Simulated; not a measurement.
# Zn: a line through a two-coordinate scan, part 2 of 2

Aim: follow the energy of Zn (Fm-3m, No. 225; 1 atom in the cell) along one coordinate, volume per atom, with the other held at length along [111] over the lengths across it = 2.211.

DFT PBE, scalar-relativistic, plane waves, PAW.

## Step 7: Point (15.97 Å³, 2.211)

File input.yaml:

```yaml
crystal:
  lattice:
    - [1.2386809532, 2.7728411628, 2.7728411628]
    - [2.7728411628, 1.2386809532, 2.7728411628]
    - [2.7728411628, 2.7728411628, 1.2386809532]
  atoms:
    - { symbol: Zn, position: [0.0, 0.0, 0.0] }
basis:
  ecutwfc: 520.0
kpoints:
  mp_grid: { grid: [22, 22, 22] }
hamiltonian:
  xc: pbe
scf:
  occupations: { method: gaussian, width: 0.15 }
output:
  forces: true
  stress: true
  eigenvalues: true
  write_density: true
  write_potential: true
  elf: true
  volumetric_format: npy
```

The run is started by

```sh
$ dft run input.yaml --threads 1 --pin off --max-ram 2048MiB --backend cpu --events-out ev --progress --plain --runs-dir out
```

What it wrote:

```text
[... 29 lines left out ...]
SCF 1 converged in 6 iterations: F = -3317.674580 eV  dr2 = 9.20e-9
SCF converged after 6 iterations
Free energy (F): -3317.674580 eV
Harris-Foulkes:  -3317.674580 eV  (|F-HF|=6.52e-9)
Internal energy: -3317.670374 eV  (E = F + TS)
E sigma→0 (E₀):  -3317.672477 eV
Entropy (-TS):   -0.004206 eV (-4.206 meV/atom)
Fermi energy:    9.931114 eV
--- Per-component energies (eV) ---
  E_band       = 26.451530
  E_kinetic    = 135.844203
  E_local      = -1982.685160  (includes V_loc(G=0)·N_el)
  E_nonlocal   = 607.406243
  E_hartree    = 852.700497
  E_xc         = -141.083199
  E_vxc        = -56.964583  (∫ρ·V_xc dr)
  E_paw        = -1819.610836  (= ΣΔE_a)
  E_vpaw       = -382.544665  (= ΣTr[D̂ρ^β])
  E_aug_tail   = 0.000006  (compensation charges beyond the density's cutoff)
  E_ewald      = -970.242127
  E_smearing   = -0.004206  (= −TS)
  E_closure    = 0.000000  (closes the sum)
  Σ components = -3317.674580   (vs F -3317.674580, Δ=0.00e0)
--- Forces (eV/Å), atoms counted from 1 ---
  atom   1  Zn    -0.00000000     0.00000000     0.00000000
  max |Σ_I F_I| component: 9.47e-30 eV/Å
--- Stress (GPa, compression-positive) ---
       57.024538     -29.525245     -29.525245
      -29.525245      57.024538     -29.525245
      -29.525245     -29.525245      57.024538
  P = ⅓ Tr σ = 57.0245 GPa (570.245 kbar)
--- Band table (eV; the first three rows and the last of 1024) ---
  k-point 0: bands = ["-1.9692", "1.2463", "1.2463", "1.5532", "2.7115", "2.7115", "9.5812", "14.7456", "36.9944", "39.2692"]
  k-point 1: bands = ["-1.8773", "1.2204", "1.2846", "1.5854", "2.6464", "2.7041", "9.7107", "14.8305", "36.4562", "39.2353"]
  k-point 2: bands = ["-1.6095", "1.1503", "1.3972", "1.6823", "2.4674", "2.6828", "10.0817", "15.0878", "34.8374", "39.0413"]
  k-point 1023: bands = ["-1.7818", "1.2461", "1.2461", "2.3713", "2.7123", "2.7123", "5.8495", "22.9692", "26.1571", "36.8994"]
```

It took 18 s on 1 thread of Arm Neoverse V2, shared host; peak memory 0.48 GiB.

The maps below are laid out on this run's own conventional cell (a, b, c = 2.170, 2.170, 11.751 Å).

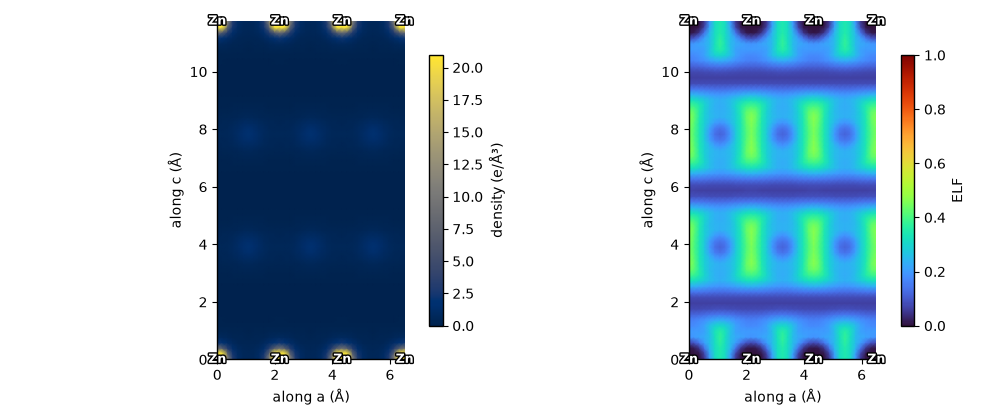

Density (left) and ELF (right) in a lattice plane of the grid's cell (edges 2.17 and 11.75 Å, at 0.000 of the third edge), which holds Zn. Only atoms in the plane are labelled; the density scale stops at 20.96 e/Å³. Both are smooth fields of the valence electrons: close to the nuclei they are not physical.

Outside the cores ELF peaks at 0.47 between the atoms, 1.3 Å from Zn.

That is 1334 meV/atom from the zero.

## Step 8: Grid point (16.78 Å³, 2.211)

File input.yaml:

```yaml
crystal:
  lattice:
    - [1.2592310506, 2.8188434492, 2.8188434492]
    - [2.8188434492, 1.2592310506, 2.8188434492]
    - [2.8188434492, 2.8188434492, 1.2592310506]
  atoms:
    - { symbol: Zn, position: [0.0, 0.0, 0.0] }
basis:
  ecutwfc: 520.0
kpoints:
  mp_grid: { grid: [22, 22, 22] }
hamiltonian:
  xc: pbe
scf:
  occupations: { method: gaussian, width: 0.15 }
output:
  forces: true
  stress: true
  eigenvalues: true
```

The run is started by

```sh
$ dft run input.yaml --threads 1 --pin off --max-ram 2048MiB --backend cpu --events-out ev --progress --plain --runs-dir out
```

What it wrote:

```text
Warning: RAYON_NUM_THREADS=1 ignored (pool sized by the plan → 1); use --threads N
basis.fft_grid_basis auto: the FFT boxes are laid along the combinations [[1, 0, -1], [0, 1, -1], [0, 0, 1]] of the cell's own vectors, 2.206, 2.206 and 4.181 Å long. The dense box has 18×18×32 points. Along the cell's own vectors, as sized, it would have 32×32×32, 3.16 times as many. Of the 12 symmetry operations that the crystal satisfies within crystal.symmetry.tolerance (time reversal apart; of a slab, those that keep its plane) the dense box along the cell's own vectors carries 12, and the one as laid loses 8 of those. basis.fft_grid_basis: typed keeps the cell's own vectors: state it where this run's energies or levels are differenced outside the engine with another run's, or held beside a run that keeps those vectors.
[... 8 set-up lines as earlier in the session ...]
Crystal: 1 atoms, lattice volume = 16.776 Å³
Basis set: ecut = 520 eV, 429 PW (Γ), FFT grids on a1−a3, a2−a3, a3, exchange–correlation on 36×36×64 points (8 copies of the dense FFT grid, shifted against one another)
Bands: 10, of which v1, the nominal top of the filled ones, is band 6 counted from 1 (5 counted from 0)
[... 1 set-up line as earlier in the session ...]
Space group: R-3m (ITA 166), of the structure as read, at distance tolerance 2.6e-5 Å
k-points: 1024 of 10648
[... 6 set-up lines as earlier in the session ...]
SCF iter   1: F=—  HF=-3317.931789 eV  |F-HF|=—  |Δ(HF+E_count)|=         —  Δρ=3.76e-3  dr2=1.30e-3  ethr=1.77e-3  ⟨swp⟩=4.9  Hψ=69062  notcnv=0
preconditioner: auto → LDOS  [metal: Δε(μ)=0.005 eV  Ē_g=18.570 eV  σ=0.150 eV  W_gap=0.02  n_scr=2 (ndim 8)  ℏωp=31.4 eV  f_vac=0.147  D(μ)=0.43/eV (n_scr^D=2)  β→1.0]
SCF iter   2: F=—  HF=-3317.932485 eV  |F-HF|=—  |Δ(HF+E_count)|=   6.96e-4  Δρ=4.15e-3  dr2=1.46e-3  ethr=1.08e-5  ⟨swp⟩=2.0  Hψ=24848  notcnv=0
SCF iter   3: F=—  HF=-3317.932016 eV  |F-HF|=—  |Δ(HF+E_count)|=   4.69e-4  Δρ=1.74e-3  dr2=2.85e-4  ethr=1.08e-5  ⟨swp⟩=2.0  Hψ=16608  notcnv=0
SCF iter   4: F=—  HF=-3317.931848 eV  |F-HF|=—  |Δ(HF+E_count)|=   1.68e-4  Δρ=4.32e-4  dr2=1.94e-5  ethr=2.38e-6  ⟨swp⟩=2.0  Hψ=15116  notcnv=0
SCF iter   5: F=—  HF=-3317.931835 eV  |F-HF|=—  |Δ(HF+E_count)|=   1.28e-5  Δρ=5.26e-5  dr2=3.07e-7  ethr=1.62e-7  ⟨swp⟩=2.0  Hψ=16098  notcnv=0
SCF iter   6: F=-3317.931835 eV  HF=-3317.931835 eV  |F-HF|=5.11e-9  |Δ(HF+E_count)|=   1.04e-7  Δρ=6.81e-6  dr2=4.99e-9  ethr=8.33e-10  ⟨swp⟩=6.3  Hψ=54701  notcnv=0
SCF 1 converged in 6 iterations: F = -3317.931835 eV  dr2 = 4.99e-9
SCF converged after 6 iterations
Free energy (F): -3317.931835 eV
Harris-Foulkes:  -3317.931835 eV  (|F-HF|=5.11e-9)
Internal energy: -3317.927084 eV  (E = F + TS)
E sigma→0 (E₀):  -3317.929460 eV
Entropy (-TS):   -0.004752 eV (-4.752 meV/atom)
Fermi energy:    9.249100 eV
--- Per-component energies (eV) ---
  E_band       = 20.390408
  E_kinetic    = 135.116650
  E_local      = -2008.391092  (includes V_loc(G=0)·N_el)
  E_nonlocal   = 607.454663
  E_hartree    = 862.957378
  E_xc         = -140.625151
  E_vxc        = -56.366293  (∫ρ·V_xc dr)
  E_paw        = -1820.031348  (= ΣΔE_a)
  E_vpaw       = -383.334238  (= ΣTr[D̂ρ^β])
  E_aug_tail   = 0.000019  (compensation charges beyond the density's cutoff)
  E_ewald      = -954.408202
  E_smearing   = -0.004752  (= −TS)
  E_closure    = -0.000000  (closes the sum)
  Σ components = -3317.931835   (vs F -3317.931835, Δ=0.00e0)
--- Forces (eV/Å), atoms counted from 1 ---
  atom   1  Zn    -0.00000000    -0.00000000     0.00000000
  max |Σ_I F_I| component: 8.41e-30 eV/Å
--- Stress (GPa, compression-positive) ---
       45.429579     -23.929577     -23.929577
      -23.929577      45.429579     -23.929577
      -23.929577     -23.929577      45.429579
  P = ⅓ Tr σ = 45.4296 GPa (454.296 kbar)
--- Band table (eV; the first three rows and the last of 1024) ---
  k-point 0: bands = ["-2.2678", "0.7773", "0.7773", "1.1026", "2.1162", "2.1162", "9.0028", "13.9714", "35.8219", "37.8527"]
  k-point 1: bands = ["-2.1799", "0.7537", "0.8128", "1.1327", "2.0577", "2.1095", "9.1245", "14.0547", "35.2460", "37.8134"]
  k-point 2: bands = ["-1.9233", "0.6896", "0.9171", "1.2236", "1.8964", "2.0899", "9.4745", "14.3071", "33.5394", "37.5782"]
  k-point 1023: bands = ["-2.0924", "0.7772", "0.7772", "1.8440", "2.1170", "2.1170", "5.4473", "21.9743", "25.0070", "35.7275"]
```

Run time: 12 s. Hardware: 1 thread of Arm Neoverse V2, shared host; peak memory 0.49 GiB.

On the map this point reads 1077 meV/atom.

## Step 9: Grid point (17.59 Å³, 2.211)

input.yaml: that of step 8 with these lines changed.

```diff
@@ -2,5 +2,5 @@
   lattice:
-    - [1.2592310506, 2.8188434492, 2.8188434492]
-    - [2.8188434492, 1.2592310506, 2.8188434492]
-    - [2.8188434492, 2.8188434492, 1.2592310506]
+    - [1.2791556964, 2.8634456351, 2.8634456351]
+    - [2.8634456351, 1.2791556964, 2.8634456351]
+    - [2.8634456351, 2.8634456351, 1.2791556964]
   atoms:
```

The run is started by

```sh
$ dft run input.yaml --threads 1 --pin off --max-ram 2048MiB --backend cpu --events-out ev --progress --plain --runs-dir out
```

What it wrote:

```text
[... 29 lines left out ...]
SCF 1 converged in 6 iterations: F = -3318.136861 eV  dr2 = 3.01e-9
SCF converged after 6 iterations
Free energy (F): -3318.136861 eV
Harris-Foulkes:  -3318.136861 eV  (|F-HF|=3.69e-9)
Internal energy: -3318.131734 eV  (E = F + TS)
E sigma→0 (E₀):  -3318.134297 eV
Entropy (-TS):   -0.005127 eV (-5.127 meV/atom)
Fermi energy:    8.628302 eV
--- Per-component energies (eV) ---
  E_band       = 14.860068
  E_kinetic    = 134.461401
  E_local      = -2032.701645  (includes V_loc(G=0)·N_el)
  E_nonlocal   = 607.581487
  E_hartree    = 872.731934
  E_xc         = -140.199475
  E_vxc        = -55.808642  (∫ρ·V_xc dr)
  E_paw        = -1820.463490  (= ΣΔE_a)
  E_vpaw       = -384.133233  (= ΣTr[D̂ρ^β])
  E_aug_tail   = 0.000010  (compensation charges beyond the density's cutoff)
  E_ewald      = -939.541954
  E_smearing   = -0.005127  (= −TS)
  E_closure    = -0.000000  (closes the sum)
  Σ components = -3318.136861   (vs F -3318.136861, Δ=0.00e0)
--- Forces (eV/Å), atoms counted from 1 ---
  atom   1  Zn     0.00000000    -0.00000000     0.00000000
  max |Σ_I F_I| component: 4.21e-30 eV/Å
--- Stress (GPa, compression-positive) ---
       36.115446     -19.431346     -19.431346
      -19.431346      36.115446     -19.431346
      -19.431346     -19.431346      36.115446
  P = ⅓ Tr σ = 36.1154 GPa (361.154 kbar)
--- Band table (eV; the first three rows and the last of 1024) ---
  k-point 0: bands = ["-2.5338", "0.3475", "0.3475", "0.6885", "1.5743", "1.5743", "8.4788", "13.2704", "34.7333", "36.5423"]
  k-point 1: bands = ["-2.4494", "0.3259", "0.3804", "0.7168", "1.5216", "1.5681", "8.5936", "13.3522", "34.1192", "36.4972"]
  k-point 2: bands = ["-2.2033", "0.2671", "0.4773", "0.8027", "1.3755", "1.5500", "8.9250", "13.5998", "32.3282", "36.2098"]
  k-point 1023: bands = ["-2.3699", "0.3474", "0.3474", "1.3637", "1.5750", "1.5750", "5.0835", "21.0627", "23.9576", "34.6395"]
```

Wall time 12 s (1 thread of Arm Neoverse V2, shared host); peak memory 0.51 GiB.

Energy on the map's scale: 872 meV/atom.

## Step 10: Variant: dispersion d3bj, dr2_threshold 1.0e-06

input.yaml: that of step 9 with these lines changed.

```diff
@@ -13,7 +13,9 @@
   xc: pbe
+  dispersion: d3bj
 scf:
   occupations: { method: gaussian, width: 0.15 }
+  convergence: { dr2_threshold: 1.0e-06 }
 output:
   forces: true
+  eigenvalues: true
   stress: true
-  eigenvalues: true
```

The run is started by

```sh
$ dft run input.yaml --threads 1 --pin off --max-ram 2048MiB --backend cpu --events-out ev --progress --plain --runs-dir out
```

What it wrote:

```text
Warning: scf.convergence.dr2_threshold = 1e-6 eV is looser than this run's default, which is 1e-7 eV or tighter. The error in the forces grows as the threshold's square root, so leave the key out unless less accurate forces are enough
Warning: output.stress: scf.convergence.dr2_threshold = 1e-6 eV is looser than the 1e-10 eV advised for a printed stress (1e-10 eV for each atom of the cell: 1). What an SCF threshold leaves in a stress goes as its square root, and in the free energy as the threshold itself, and one threshold admits the most on a small cell: of the crystals measured, under no hybrid functional and no lock of the moments, on runs that ended without the residual-converged pass, on stresses that held no estimate of that error, the worst erred by over 100 MPa in a component at 1e-7 eV an atom and by under 5 at 1e-10. Set scf.convergence.dr2_threshold to 1e-10 eV or tighter. The threshold is an SCF's pass mark: one that does not reach it within its budget of iterations ends unconverged, or closes short of it on a stop that the run arms, and scf.convergence.dr2_threshold's page says what that costs each kind of run
Warning: RAYON_NUM_THREADS=1 ignored (pool sized by the plan → 1); use --threads N
basis.fft_grid_basis auto: the FFT boxes are laid along the combinations [[1, 0, -1], [0, 1, -1], [0, 0, 1]] of the cell's own vectors, 2.241, 2.241 and 4.247 Å long. The dense box has 18×18×32 points. Along the cell's own vectors, as sized, it would have 32×32×32, 3.16 times as many. Of the 12 symmetry operations that the crystal satisfies within crystal.symmetry.tolerance (time reversal apart; of a slab, those that keep its plane) the dense box along the cell's own vectors carries 12, and the one as laid loses 8 of those. basis.fft_grid_basis: typed keeps the cell's own vectors: state it where this run's energies or levels are differenced outside the engine with another run's, or held beside a run that keeps those vectors.
[... 8 set-up lines as earlier in the session ...]
Crystal: 1 atoms, lattice volume = 17.585 Å³
Basis set: ecut = 520 eV, 453 PW (Γ), FFT grids on a1−a3, a2−a3, a3, exchange–correlation on 36×36×64 points (8 copies of the dense FFT grid, shifted against one another)
Bands: 10, of which v1, the nominal top of the filled ones, is band 6 counted from 1 (5 counted from 0)
[... 2 set-up lines as earlier in the session ...]
k-points: 1024 of 10648
[... 6 set-up lines as earlier in the session ...]
SCF iter   1: F=—  HF=-3318.476640 eV  |F-HF|=—  |Δ(HF+E_count)|=         —  Δρ=3.43e-3  dr2=1.04e-3  ethr=1.77e-3  ⟨swp⟩=4.8  Hψ=67460  notcnv=0
preconditioner: auto → LDOS  [metal: Δε(μ)=0.004 eV  Ē_g=18.096 eV  σ=0.150 eV  W_gap=0.02  n_scr=2 (ndim 8)  ℏωp=30.7 eV  f_vac=0.156  D(μ)=0.46/eV (n_scr^D=2)  β→1.0]
SCF iter   2: F=—  HF=-3318.477279 eV  |F-HF|=—  |Δ(HF+E_count)|=   6.39e-4  Δρ=3.66e-3  dr2=1.19e-3  ethr=8.63e-6  ⟨swp⟩=2.0  Hψ=24679  notcnv=0
SCF iter   3: F=—  HF=-3318.476903 eV  |F-HF|=—  |Δ(HF+E_count)|=   3.76e-4  Δρ=1.58e-3  dr2=2.47e-4  ethr=8.63e-6  ⟨swp⟩=2.0  Hψ=16246  notcnv=0
SCF iter   4: F=—  HF=-3318.476756 eV  |F-HF|=—  |Δ(HF+E_count)|=   1.47e-4  Δρ=4.07e-4  dr2=1.74e-5  ethr=2.06e-6  ⟨swp⟩=2.0  Hψ=15253  notcnv=0
iter 5 did not close the SCF: its close was put off for the readings that it lacked (scf_convergence_deferred on its scf_iter line)
SCF iter   5: F=-3318.476746 eV  HF=-3318.476746 eV  |F-HF|=4.95e-7  |Δ(HF+E_count)|=   9.81e-6  Δρ=5.09e-5  dr2=2.89e-7  ethr=1.45e-7  ⟨swp⟩=2.0  Hψ=16051  notcnv=0
SCF iter   6: F=-3318.476746 eV  HF=-3318.476746 eV  |F-HF|=3.67e-9  |Δ(HF+E_count)|=   1.12e-7  Δρ=5.39e-6  dr2=2.99e-9  ethr=2.41e-9  ⟨swp⟩=3.2  Hψ=42475  notcnv=0
SCF 1 converged in 6 iterations: F = -3318.476746 eV  dr2 = 2.99e-9
SCF converged after 6 iterations
Free energy (F): -3318.476746 eV
Harris-Foulkes:  -3318.476746 eV  (|F-HF|=3.67e-9)
Internal energy: -3318.471619 eV  (E = F + TS)
E sigma→0 (E₀):  -3318.474182 eV
Entropy (-TS):   -0.005127 eV (-5.127 meV/atom)
Fermi energy:    8.628302 eV
--- Per-component energies (eV) ---
  E_band       = 14.860072
  E_kinetic    = 134.461401
  E_local      = -2032.701640  (includes V_loc(G=0)·N_el)
  E_nonlocal   = 607.581484
  E_hartree    = 872.731929
  E_xc         = -140.199475
  E_vxc        = -55.808642  (∫ρ·V_xc dr)
  E_paw        = -1820.463489  (= ΣΔE_a)
  E_vpaw       = -384.133230  (= ΣTr[D̂ρ^β])
  E_aug_tail   = 0.000010  (compensation charges beyond the density's cutoff)
  E_ewald      = -939.541954
  E_disp       = -0.339885  (pairwise vdW)
  E_smearing   = -0.005127  (= −TS)
  E_closure    = -0.000000  (closes the sum)
  Σ components = -3318.476746   (vs F -3318.476746, Δ=0.00e0)
--- Forces (eV/Å), atoms counted from 1 ---
  atom   1  Zn    -0.00000000    -0.00000000     0.00000000
  max |Σ_I F_I| component: 9.47e-30 eV/Å
--- Stress (GPa, compression-positive) ---
       32.638828     -19.643005     -19.643005
      -19.643005      32.638828     -19.643005
      -19.643005     -19.643005      32.638828
  P = ⅓ Tr σ = 32.6388 GPa (326.388 kbar)
--- Band table (eV; the first three rows and the last of 1024) ---
  k-point 0: bands = ["-2.5338", "0.3475", "0.3475", "0.6885", "1.5743", "1.5743", "8.4788", "13.2704", "34.7333", "36.5423"]
  k-point 1: bands = ["-2.4494", "0.3259", "0.3804", "0.7168", "1.5216", "1.5681", "8.5936", "13.3522", "34.1192", "36.4972"]
  k-point 2: bands = ["-2.2033", "0.2671", "0.4773", "0.8027", "1.3755", "1.5500", "8.9250", "13.5998", "32.3282", "36.2098"]
  k-point 1023: bands = ["-2.3699", "0.3474", "0.3474", "1.3637", "1.5750", "1.5750", "5.0835", "21.0627", "23.9576", "34.6395"]
```

It took 13 s on 1 thread of Arm Neoverse V2, shared host; peak memory 0.51 GiB.

```tsv
run	ending	energy change	pressure (GPa)	gap (eV)	force (eV/Å)	cycles	time
step 9	converged	0	36.1	0.00	0.00	6	12 s
variant	converged	-339.9 meV/atom (offset of the dispersion model)	32.6	0.00	0.00	6	13 s
```

Changing the dispersion term and convergence setting moves the energy by -339.9 meV/atom, and the pressure goes from 36.1 to 32.6 GPa. The dispersion term adds attraction between atoms and pulls the pressure down.

## Step 11: The line in numbers

What follows sums up all 2 parts.

| volume per atom (Å³) | step | energy (meV/atom) | slope (meV/atom per Å³) | pressure (GPa) |
| --- | --- | --- | --- | --- |
| 12.73 | 3 | 3225 | −903 | 145 |
| 13.54 | 4 | 2576 | −711 | 114 |
| 14.35 | 5 | 2064 | −563 | 90 |
| 15.16 | 6 | 1657 | −447 | 72 |
| 15.97 | 7 | 1334 | −356 | 57 |
| 16.78 | 8 | 1077 | −284 | 45 |
| 17.59 | 9 | 872 | −225 | 36 |

Energies count from the relaxed crystal. Slopes come from the forces (and the stress, where the cell changes), not from differences of energies.

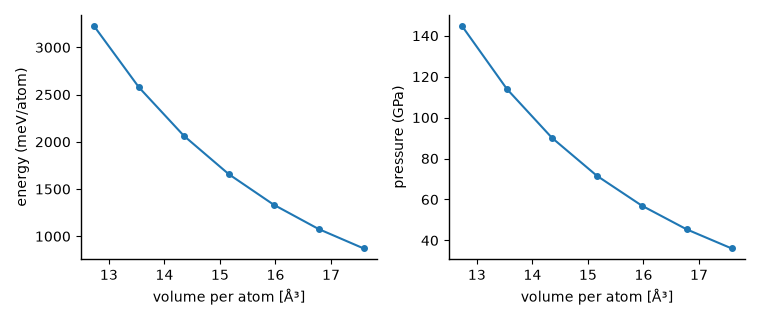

Energy and pressure along the line.

```tsv
run	outcome
step 10, run with dispersion d3bj, dr2_threshold 1.0e-06 (against step 9)	-339.9 meV/atom; the pressure goes from 36.1 to 32.6 GPa
```

Along this line the energy keeps falling to 17.59 Å³, the edge of the range. The highest point computed, at 12.73 Å³, lies 2353 meV/atom above the lowest. This is one cut through a surface in two coordinates; the map's lowest point lies off it.
